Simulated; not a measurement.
# BeTe: states at the band edges and the Seebeck coefficient

BeTe (space group F4̄3m, No. 216), with a = 5.664 Å. Bands from the unnamed code (PBE and spin–orbit coupling, 18 × 18 × 18 k-points) were interpolated to a fine mesh. The Boltzmann equation is solved for rigid bands with a constant relaxation time τ. The cell was relaxed with the same functional.

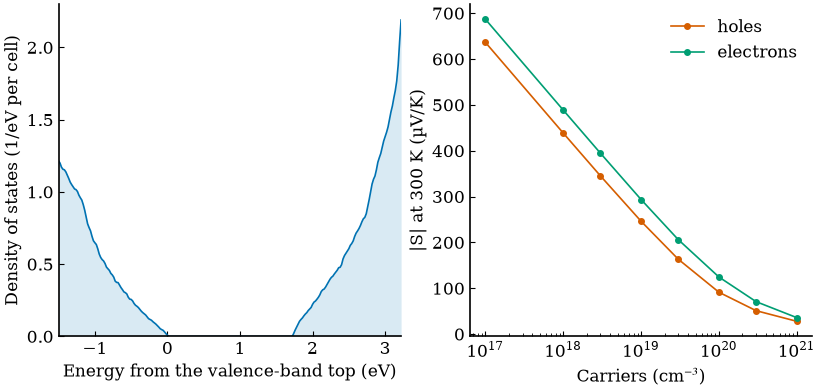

The computed gap is 1.74 eV; gaps from PBE are as a rule too small. Within 0.3 eV of the edges of the gap the cell has 0.024 states below and 0.043 above, both spins counted. Where an edge holds more states, the same number of carriers leaves the Fermi level further out of the band, so |S| is larger for electrons: 125 against 91 µV/K for holes at 10²⁰ cm⁻³.

Wall times in the study that this comes from, which may hold more runs than are used here (BeTe, 2 atoms), all on 2 threads of Arm Neoverse V2, shared host:

| program | run | level | k-mesh | cutoff | dense mesh | runs | wall time |
| --- | --- | --- | --- | --- | --- | --- | --- |
| unnamed code | SCF | PBE | 6×6×6 | 420 eV | – | 1 | 1.2 s |
| unnamed code | cell relaxation | PBE | 8×8×8 | 420 eV | – | 2 | 2.2 to 5.3 s each |
| unnamed code | SCF | PBE | 8×8×8 | 420 eV | – | 1 | 1.1 s |
| unnamed code | SCF | PBE, spin-orbit | 8×8×8 | 420 eV | – | 2 | 5 to 5.8 s each |
| unnamed code | SCF, dense-mesh levels and bands, from a saved state | PBE | 8×8×8 | 420 eV | 20×20×20 | 1 | 7.6 s |
| unnamed code | SCF and states at listed k-points, from a saved state | PBE | 8×8×8 | 420 eV | – | 1 | 3.6 s |
| BoltzTraP2 | BoltzTraP2 interpolation and integration | PBE | – | – | 20×20×20 | 1 | 6 s |
| unnamed code | SCF and states at listed k-points | PBE | 6×6×6 | 420 eV | – | 4 | 1 to 1.7 s each |
| unnamed code | relaxation of atoms and states at listed k-points | PBE | 6×6×6 | 420 eV | – | 2 | 3.7 to 3.8 s each |
| unnamed code | DFPT phonons | PBE | 8×8×8 | 420 eV | – | 1 | 25 s |
| unnamed code | SCF, dense-mesh levels and bands, from a saved state | PBE, spin-orbit | 8×8×8 | 420 eV | 18×18×18 | 1 | 35 s |
| unnamed code | SCF and states at listed k-points, from a saved state | PBE, spin-orbit | 8×8×8 | 420 eV | – | 1 | 20 s |
